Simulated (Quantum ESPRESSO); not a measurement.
# KBr: band-structure run (part 1 of 2)

The run: band-structure run of KBr (2 atoms in the cell). Method and program: Kohn-Sham DFT of a periodic cell, RPBE with D3(BJ), spin-orbit coupling, PseudoDojo 0.4 FR PBEsol standard, no spin polarisation (Quantum ESPRESSO 7.5).

The structure derives from an entry of the Crystallography Open Database.

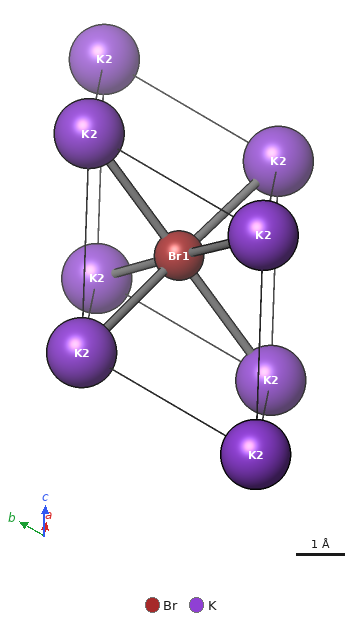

Figure 1. The structure as given in the input (ball-and-stick view of the cell of the calculation, seen at an oblique angle; atoms are numbered from 1 in the order of the input).

## The input
```
&CONTROL
  calculation = 'scf'
  prefix = 'pwscf'
  outdir = './tmp'
  pseudo_dir = './pseudo'
  tprnfor = .true.
  tstress = .true.
  disk_io = 'low'
/
&SYSTEM
  ibrav = 0
  nat = 2
  ntyp = 2
  ecutwfc = 74
  nbnd = 28
  input_dft = 'rpbe'
  occupations = 'smearing'
  smearing = 'fd'
  degauss = 0.00183747
  noncolin = .true.
  lspinorb = .true.
  vdw_corr = 'grimme-d3'
  dftd3_version = 4
/
&ELECTRONS
  conv_thr = 1d-06
  electron_maxstep = 120
  mixing_beta = 0.5
  diago_david_ndim = 4
/
ATOMIC_SPECIES
Br    79.9040 Br.upf
K     39.0983 K.upf
CELL_PARAMETERS bohr
   0.0000000000    6.2360962113    6.2360962113
   6.2360962113    0.0000000000    6.2360962113
   6.2360962113    6.2360962113    0.0000000000
ATOMIC_POSITIONS bohr
Br     6.2699207971    6.2098048296    6.2425568069
K     -0.0305194549   -0.0391315037   -0.0071403302
K_POINTS automatic
4 4 4 0 0 0
```

## File pp_density.in
```
&INPUTPP
  prefix = 'pwscf'
  outdir = './tmp'
  filplot = 'density.dat'
  plot_num = 0
/
&PLOT
  nfile = 1
  filepp(1) = 'density.dat'
  iflag = 3
  output_format = 6
  fileout = 'density.cube'
/
```

## File pp_potential.in
```
&INPUTPP
  prefix = 'pwscf'
  outdir = './tmp'
  filplot = 'potential.dat'
  plot_num = 11
/
&PLOT
  nfile = 1
  filepp(1) = 'potential.dat'
  iflag = 3
  output_format = 6
  fileout = 'potential.cube'
/
```

## File bands.in
```
&CONTROL
  calculation = 'bands'
  prefix = 'pwscf'
  outdir = './tmp'
  pseudo_dir = './pseudo'
  disk_io = 'low'
  verbosity = 'high'
/
&SYSTEM
  ibrav = 0
  nat = 2
  ntyp = 2
  ecutwfc = 74
  nbnd = 28
  input_dft = 'rpbe'
  occupations = 'smearing'
  smearing = 'fd'
  degauss = 0.00183747
  noncolin = .true.
  lspinorb = .true.
  vdw_corr = 'grimme-d3'
  dftd3_version = 4
/
&ELECTRONS
  conv_thr = 1d-08
  electron_maxstep = 120
  mixing_beta = 0.5
  diago_david_ndim = 4
  diago_full_acc = .true.
/
ATOMIC_SPECIES
Br    79.9040 Br.upf
K     39.0983 K.upf
CELL_PARAMETERS bohr
   0.0000000000    6.2360962113    6.2360962113
   6.2360962113    0.0000000000    6.2360962113
   6.2360962113    6.2360962113    0.0000000000
ATOMIC_POSITIONS bohr
Br     6.2699207971    6.2098048296    6.2425568069
K     -0.0305194549   -0.0391315037   -0.0071403302
K_POINTS crystal
60
 0.0000000000  0.0000000000  0.0000000000 1
 0.0625000000  0.0000000000  0.0625000000 1
 0.1250000000  0.0000000000  0.1250000000 1
 0.1875000000  0.0000000000  0.1875000000 1
 0.2500000000  0.0000000000  0.2500000000 1
 0.3125000000  0.0000000000  0.3125000000 1
 0.3750000000  0.0000000000  0.3750000000 1
 0.4375000000  0.0000000000  0.4375000000 1
 0.5000000000  0.0000000000  0.5000000000 1
 0.5000000000  0.0625000000  0.5625000000 1
 0.5000000000  0.1250000000  0.6250000000 1
 0.5000000000  0.1875000000  0.6875000000 1
 0.5000000000  0.2500000000  0.7500000000 1
 0.4375000000  0.3125000000  0.7500000000 1
 0.3750000000  0.3750000000  0.7500000000 1
 0.3375000000  0.3375000000  0.6750000000 1
 0.3000000000  0.3000000000  0.6000000000 1
 0.2625000000  0.2625000000  0.5250000000 1
 0.2250000000  0.2250000000  0.4500000000 1
 0.1875000000  0.1875000000  0.3750000000 1
 0.1500000000  0.1500000000  0.3000000000 1
 0.1125000000  0.1125000000  0.2250000000 1
 0.0750000000  0.0750000000  0.1500000000 1
 0.0375000000  0.0375000000  0.0750000000 1
 0.0000000000  0.0000000000  0.0000000000 1
 0.0625000000  0.0625000000  0.0625000000 1
 0.1250000000  0.1250000000  0.1250000000 1
 0.1875000000  0.1875000000  0.1875000000 1
 0.2500000000  0.2500000000  0.2500000000 1
 0.3125000000  0.3125000000  0.3125000000 1
 0.3750000000  0.3750000000  0.3750000000 1
 0.4375000000  0.4375000000  0.4375000000 1
 0.5000000000  0.5000000000  0.5000000000 1
 0.5250000000  0.4500000000  0.5250000000 1
 0.5500000000  0.4000000000  0.5500000000 1
 0.5750000000  0.3500000000  0.5750000000 1
 0.6000000000  0.3000000000  0.6000000000 1
 0.6250000000  0.2500000000  0.6250000000 1
 0.5833333333  0.2500000000  0.6666666667 1
 0.5416666667  0.2500000000  0.7083333333 1
 0.5000000000  0.2500000000  0.7500000000 1
 0.5000000000  0.2857142857  0.7142857143 1
 0.5000000000  0.3214285714  0.6785714286 1
 0.5000000000  0.3571428571  0.6428571429 1
 0.5000000000  0.3928571429  0.6071428571 1
 0.5000000000  0.4285714286  0.5714285714 1
 0.5000000000  0.4642857143  0.5357142857 1
 0.5000000000  0.5000000000  0.5000000000 1
 0.4821428571  0.4821428571  0.5357142857 1
 0.4642857143  0.4642857143  0.5714285714 1
 0.4464285714  0.4464285714  0.6071428571 1
 0.4285714286  0.4285714286  0.6428571429 1
 0.4107142857  0.4107142857  0.6785714286 1
 0.3928571429  0.3928571429  0.7142857143 1
 0.3750000000  0.3750000000  0.7500000000 1
 0.6250000000  0.2500000000  0.6250000000 1
 0.5937500000  0.1875000000  0.5937500000 1
 0.5625000000  0.1250000000  0.5625000000 1
 0.5312500000  0.0625000000  0.5312500000 1
 0.5000000000  0.0000000000  0.5000000000 1
```

Hardware: 1 thread of Arm Neoverse V2, 24 GiB of memory available, shared host.

Command:
```bash
OMP_NUM_THREADS=1 pw.x -in pw.in > pw.out
OMP_NUM_THREADS=1 pp.x -in pp_density.in > pp_density.out
OMP_NUM_THREADS=1 pp.x -in pp_potential.in > pp_potential.out
OMP_NUM_THREADS=1 pw.x -in bands.in > bands.out
```

## Output
```
This program is part of the open-source Quantum ESPRESSO suite
     for quantum simulation of materials; please cite
         "P. Giannozzi et al., J. Phys.:Condens. Matter 21 395502 (2009);
         "P. Giannozzi et al., J. Phys.:Condens. Matter 29 465901 (2017);
         "P. Giannozzi et al., J. Chem. Phys. 152 154105 (2020);
          URL
     in publications or presentations arising from this work. More details at

     IMPORTANT: XC functional enforced from input :
     Exchange-correlation= RPBE
                           (   1   4  44   4   0   0   0)
     Any further DFT definition will be discarded
     Please, verify this is what you really want

     G-vector sticks info
     --------------------
     sticks:   dense  smooth     PW     G-vecs:    dense   smooth      PW
     Sum        1585    1585    451                41655    41655    6303

     Using Slab Decomposition

     bravais-lattice index     =            0
     lattice parameter (alat)  =       8.8192  a.u.
     unit-cell volume          =     485.0298 (a.u.)^3
     number of atoms/cell      =            2
     number of atomic types    =            2
     number of electrons       =        16.00
     number of Kohn-Sham states=           28
     kinetic-energy cutoff     =      74.0000  Ry
     charge density cutoff     =     296.0000  Ry
     scf convergence threshold =      1.0E-06
     mixing beta               =       0.5000
     number of iterations used =            8  plain     mixing
     Exchange-correlation= RPBE
                           (   1   4  44   4   0   0   0)
     Non magnetic calculation with spin-orbit

     celldm(1)=   8.819172  celldm(2)=   0.000000  celldm(3)=   0.000000
     celldm(4)=   0.000000  celldm(5)=   0.000000  celldm(6)=   0.000000

     crystal axes: (cart. coord. in units of alat)
               a(1) = (   0.000000   0.707107   0.707107 )
               a(2) = (   0.707107   0.000000   0.707107 )
               a(3) = (   0.707107   0.707107   0.000000 )

     reciprocal axes: (cart. coord. in units 2 pi/alat)
               b(1) = ( -0.707107  0.707107  0.707107 )
               b(2) = (  0.707107 -0.707107  0.707107 )
               b(3) = (  0.707107  0.707107 -0.707107 )

     PseudoPot. # 1 for Br read from file:
     Br.upf
     Pseudo is Norm-conserving + core correction, Zval =  7.0
     Generated using ONCVPSP code by D. R. Hamann
     Using radial grid of 1110 points, 10 beta functions with:
                l(1) =   0
                l(2) =   0
                l(3) =   1
                l(4) =   1
                l(5) =   1
                l(6) =   1
                l(7) =   2
                l(8) =   2
                l(9) =   2
               l(10) =   2

     PseudoPot. # 2 for K  read from file:
     K.upf
     Pseudo is Norm-conserving + core correction, Zval =  9.0
     Generated using ONCVPSP code by D. R. Hamann
     Using radial grid of 2250 points, 10 beta functions with:
                l(1) =   0
                l(2) =   0
                l(3) =   1
                l(4) =   1
                l(5) =   1
                l(6) =   1
                l(7) =   2
                l(8) =   2
                l(9) =   2
               l(10) =   2

     atomic species   valence    mass     pseudopotential
     Br                7.00    79.90400     Br( 1.00)
     K                 9.00    39.09830     K ( 1.00)

     No symmetry found

   Cartesian axes

     site n.     atom                  positions (alat units)
         1        Br     tau(   1) = (   0.7109421   0.7041256   0.7078393  )
         2        K      tau(   2) = (  -0.0034606  -0.0044371  -0.0008096  )

     --------------------------------------------
     DFT-D3 Dispersion Correction (3-body terms):
     --------------------------------------------
       Reference C6 values for interpolation:

         atom   Coordination number   C6
         K          0.000          9967.00
         K          0.977           676.04
         Br         0.000           334.26
         Br         0.997           338.48

       Values used:

         atom   Coordination number  R0_AB[au]  C6      C8
         Br         5.748            3.181    338.48  21401.43
         K         12.073            4.007    676.04 129074.98

         Molecular C6 ( Ry / a.u.^6 ) =      1899.17

     number of k points=    36  Fermi-Dirac smearing, width (Ry)=  0.0018
                       cart. coord. in units 2pi/alat
        k(    1) = (   0.0000000   0.0000000   0.0000000), wk =   0.0156250
        k(    2) = (   0.1767767   0.1767767  -0.1767767), wk =   0.0312500
        k(    3) = (  -0.3535534  -0.3535534   0.3535534), wk =   0.0156250
        k(    4) = (   0.3535534   0.0000000   0.0000000), wk =   0.0312500
        k(    5) = (  -0.1767767  -0.5303301   0.5303301), wk =   0.0312500
        k(    6) = (   0.0000000  -0.3535534   0.3535534), wk =   0.0312500
        k(    7) = (  -0.7071068   0.0000000   0.0000000), wk =   0.0156250
        k(    8) = (  -0.7071068   0.3535534   0.0000000), wk =   0.0312500
        k(    9) = (  -0.1767767  -0.1767767  -0.1767767), wk =   0.0312500
        k(   10) = (  -0.1767767   0.1767767   0.1767767), wk =   0.0312500
        k(   11) = (   0.1767767  -0.1767767   0.1767767), wk =   0.0312500
        k(   12) = (   0.3535534   0.3535534   0.3535534), wk =   0.0156250
        k(   13) = (   0.3535534  -0.3535534  -0.3535534), wk =   0.0156250
        k(   14) = (  -0.3535534   0.3535534  -0.3535534), wk =   0.0156250
        k(   15) = (   0.0000000   0.3535534  -0.0000000), wk =   0.0312500
        k(   16) = (  -0.0000000   0.0000000   0.3535534), wk =   0.0312500
        k(   17) = (   0.1767767   0.5303301   0.5303301), wk =   0.0312500
        k(   18) = (   0.1767767  -0.5303301  -0.5303301), wk =   0.0312500
        k(   19) = (  -0.1767767   0.5303301  -0.5303301), wk =   0.0312500
        k(   20) = (  -0.5303301  -0.1767767  -0.5303301), wk =   0.0312500
        k(   21) = (   0.5303301   0.1767767  -0.5303301), wk =   0.0312500
        k(   22) = (  -0.5303301   0.1767767   0.5303301), wk =   0.0312500
        k(   23) = (   0.5303301  -0.1767767   0.5303301), wk =   0.0312500
        k(   24) = (   0.5303301   0.5303301  -0.1767767), wk =   0.0312500
        k(   25) = (  -0.5303301   0.5303301   0.1767767), wk =   0.0312500
        k(   26) = (   0.5303301  -0.5303301   0.1767767), wk =   0.0312500
        k(   27) = (  -0.5303301  -0.5303301  -0.1767767), wk =   0.0312500
        k(   28) = (  -0.0000000   0.3535534   0.3535534), wk =   0.0312500
        k(   29) = (  -0.3535534  -0.0000000  -0.3535534), wk =   0.0312500
        k(   30) = (   0.3535534  -0.0000000  -0.3535534), wk =   0.0312500
        k(   31) = (   0.3535534   0.3535534  -0.0000000), wk =   0.0312500
        k(   32) = (  -0.3535534   0.3535534  -0.0000000), wk =   0.0312500
        k(   33) = (  -0.0000000  -0.7071068   0.0000000), wk =   0.0156250
        k(   34) = (   0.0000000  -0.0000000  -0.7071068), wk =   0.0156250
        k(   35) = (   0.3535534  -0.7071068   0.0000000), wk =   0.0312500
        k(   36) = (   0.7071068  -0.0000000   0.3535534), wk =   0.0312500

     Dense  grid:    41655 G-vectors     FFT dimensions: (  50,  50,  50)

     Initial potential from superposition of free atoms

     starting charge      15.9810, renormalised to      16.0000
     Starting wfcs are   18 randomized atomic wfcs +   10 random wfcs

     Self-consistent Calculation

     iteration #  1     ecut=    74.00 Ry     beta= 0.50
     Davidson diagonalization with overlap
     ethr =  1.00E-02,  avg # of iterations =  7.2

     Threshold (ethr) on eigenvalues was too large:
     Diagonalizing with lowered threshold

     Davidson diagonalization with overlap
     ethr =  3.66E-04,  avg # of iterations =  5.6

     total energy              =     -92.15889270 Ry
     estimated scf accuracy    <       0.05702438 Ry

     iteration #  2     ecut=    74.00 Ry     beta= 0.50
     Davidson diagonalization with overlap
     ethr =  3.56E-04,  avg # of iterations =  2.2

     total energy              =     -92.17004714 Ry
     estimated scf accuracy    <       0.00257108 Ry

     iteration #  3     ecut=    74.00 Ry     beta= 0.50
     Davidson diagonalization with overlap
     ethr =  1.61E-05,  avg # of iterations =  5.7

     total energy              =     -92.17091544 Ry
     estimated scf accuracy    <       0.00063261 Ry

     iteration #  4     ecut=    74.00 Ry     beta= 0.50
     Davidson diagonalization with overlap
     ethr =  3.95E-06,  avg # of iterations =  3.3

     total energy              =     -92.17106919 Ry
     estimated scf accuracy    <       0.00000671 Ry

     iteration #  5     ecut=    74.00 Ry     beta= 0.50
     Davidson diagonalization with overlap
     ethr =  4.20E-08,  avg # of iterations =  3.5

     total energy              =     -92.17107575 Ry
     estimated scf accuracy    <       0.00000105 Ry

     iteration #  6     ecut=    74.00 Ry     beta= 0.50
     Davidson diagonalization with overlap
     ethr =  6.56E-09,  avg # of iterations =  1.8

     End of self-consistent calculation

          k = 0.0000 0.0000 0.0000 (  5161 PWs)   bands (ev):

   -26.6198 -26.6198 -11.0809 -11.0809 -10.2951 -10.2951 -10.0266 -10.0266
   -10.0265 -10.0265   0.8796   0.8796   1.3794   1.3794   1.3794   1.3794
     5.9835   5.9835   9.0229   9.0230   9.0237   9.0237   9.0291   9.0291
     9.7784   9.7784   9.7802   9.7802

          k = 0.1768 0.1768-0.1768 (  5201 PWs)   bands (ev):

   -26.6172 -26.6172 -11.1842 -11.1830 -10.2606 -10.2550 -10.0293 -10.0293
    -9.9315  -9.9271   0.4758   0.4805   0.9928   0.9983   1.2078   1.2078
     7.2066   7.2068   8.9445   8.9454   9.7099   9.7102   9.7105   9.7108
    10.5256  10.5275  10.5482  10.5483

          k =-0.3536-0.3536 0.3536 (  5210 PWs)   bands (ev):

   -26.6145 -26.6145 -11.2669 -11.2669 -10.2427 -10.2427 -10.0319 -10.0319
    -9.8285  -9.8285   0.0475   0.0475   0.7951   0.7951   1.0495   1.0495
     8.1141   8.1141   9.6883   9.6883  11.0773  11.0773  11.0964  11.0964
    11.5096  11.5096  11.5225  11.5225

          k = 0.3536 0.0000 0.0000 (  5201 PWs)   bands (ev):

   -26.6163 -26.6163 -11.1342 -11.1335 -10.2795 -10.2765 -10.0435 -10.0435
    -9.9696  -9.9672   0.4519   0.4524   0.9947   0.9954   1.2196   1.2196
     7.4103   7.4105   8.0066   8.0066  10.1754  10.1754  10.4184  10.4202
    10.4456  10.4457  11.0201  11.0221

          k =-0.1768-0.5303 0.5303 (  5212 PWs)   bands (ev):

   -26.6137 -26.6137 -11.1479 -11.1457 -10.2849 -10.2747 -10.0560 -10.0549
    -9.9504  -9.9432   0.2817   0.2831   0.7702   0.7723   1.0163   1.0186
     8.1428   8.1429   9.0500   9.0506  10.4107  10.4146  11.0050  11.0109
    11.0572  11.0590  11.5097  11.5101

          k = 0.0000-0.3536 0.3536 (  5238 PWs)   bands (ev):

   -26.6146 -26.6146 -11.1956 -11.1927 -10.2736 -10.2600 -10.0488 -10.0469
    -9.9001  -9.8912   0.2624   0.2653   0.7986   0.8026   1.0265   1.0268
     8.3887   8.3900   8.9325   8.9341  10.2435  10.2440  10.3202  10.3202
    10.9995  11.0010  12.0061  12.0087

          k =-0.7071 0.0000 0.0000 (  5218 PWs)   bands (ev):
```

Timing: the RPBE+D3(BJ) band structure with spin-orbit coupling behind this (2 atoms in its input) took 5.5 min (wall time) on one thread of Arm Neoverse V2. The machine was shared, so the time is rough.
